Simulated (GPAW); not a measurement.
System: SnO₂, space group R-3m (No. 166).

Input of the run:
```
from ase import Atoms
from ase.eos import EquationOfState
from ase.io import Trajectory
from ase.units import GPa
from ase.parallel import parprint
from gpaw import GPAW, PW

atoms = Atoms(['Sn', 'O', 'O'],
              cell=[[1.6170930752, 0.9336291223, 4.800592584],
                    [-1.6170930752, 0.9336291223, 4.800592584],
                    [0.0, -1.8672582446, 4.800592584]],
              scaled_positions=[[0.5, 0.5, 0.5],
                                [0.76283, 0.76283, 0.76283],
                                [0.23717, 0.23717, 0.23717]],
              pbc=True)

traj = Trajectory('eos.traj', 'w')
volumes, energies = [], []
for x in [0.94, 0.96, 0.98, 1.0, 1.02, 1.04, 1.06]:
    a = atoms.copy()
    a.set_cell(atoms.cell * x**(1 / 3), scale_atoms=True)
    calc = GPAW(mode=PW(800),
                xc='MGGA_X_R2SCAN+MGGA_C_R2SCAN',
                kpts={'size': (6, 6, 6), 'gamma': True},
                occupations={'name': 'fermi-dirac', 'width': 0.05},
                nbands=24,
                convergence={'density': 1e-05, 'energy': 1e-05},
                maxiter=150,
                txt=f'eos-{x:.2f}.txt')
    a.calc = calc
    energies.append(a.get_potential_energy(force_consistent=True))
    volumes.append(a.get_volume())
    p = -a.get_stress()[:3].mean() / GPa
    calc.write(f'eos-{x:.2f}.gpw')
    traj.write(a)
    parprint(f'{x:.2f} {volumes[-1]:10.4f} A^3 {energies[-1]:14.6f} eV {p:9.3f} GPa', flush=True)

v0, e0, B = EquationOfState(volumes, energies, eos='birchmurnaghan').fit()
parprint(f'V0 = {v0:.4f} A^3, E0 = {e0:.6f} eV, B0 = {B / GPa:.2f} GPa')
```

Launched with:
```bash
OMP_NUM_THREADS=1 mpirun -n 4 gpaw python run.py
```

Calculation (GPAW 26.7.0): PAW DFT in plane waves, on a grid or in atomic orbitals, no spin polarisation; energies at scaled volumes of the given cell, shape and fractions fixed, counted from the fit's minimum, third-order Birch-Murnaghan fit. Level: r2SCAN.

- k mesh: 6×6×6
- occupations: Fermi–Dirac
- smearing width: 0.05 eV
- potentials: GPAW PAW data sets (gpaw data 1.2.1)
- wave cutoff: 800 eV
- program settings: basis pw

Describe the result: the energy and pressure against volume. The volume takes the values 13.63, 13.92, 14.21, 14.50, 14.79, 15.08, 15.37 Å³/atom.

A third-order Birch–Murnaghan fit gives V0 = 13.75 Å³/atom, B0 = 169 GPa and B′ = 4.8. The energy rises from 0.61 meV/atom at volume 13.63 Å³/atom to 80.69 meV/atom at 15.37 Å³/atom. The pressure falls from 1.43 GPa at volume 13.63 Å³/atom to −14.53 GPa at 15.37 Å³/atom, and changes sign near 13.74 Å³/atom.

```tsv
volume (Å³/atom)	energy (meV/atom)	pressure (GPa)
13.63	0.61	1.43
13.92	1.03	-2.11
14.21	7.44	-5.24
14.50	19.20	-8.01
14.79	35.70	-10.46
15.08	56.35	-12.62
15.37	80.69	-14.53
```

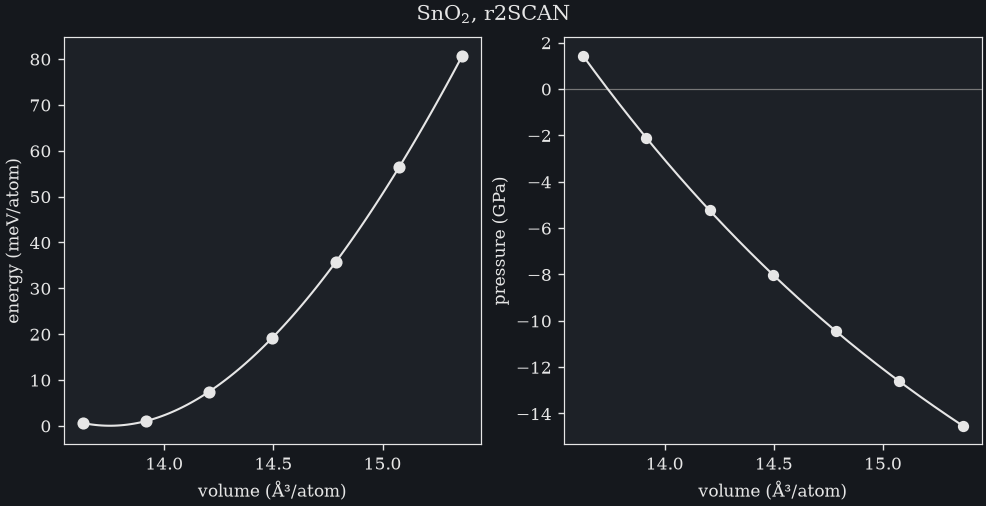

Keep in mind: the fit and the printed pressures don't fully agree, or the minimum lies near the end of the range; shape and atomic fractions are frozen while scaling, which makes layered, chain and framework solids too stiff.

The r2SCAN equation of state behind this (3 atoms in its input) took 16 min of wall time on 4 MPI ranks of Arm Neoverse N1. The host was shared with other jobs.
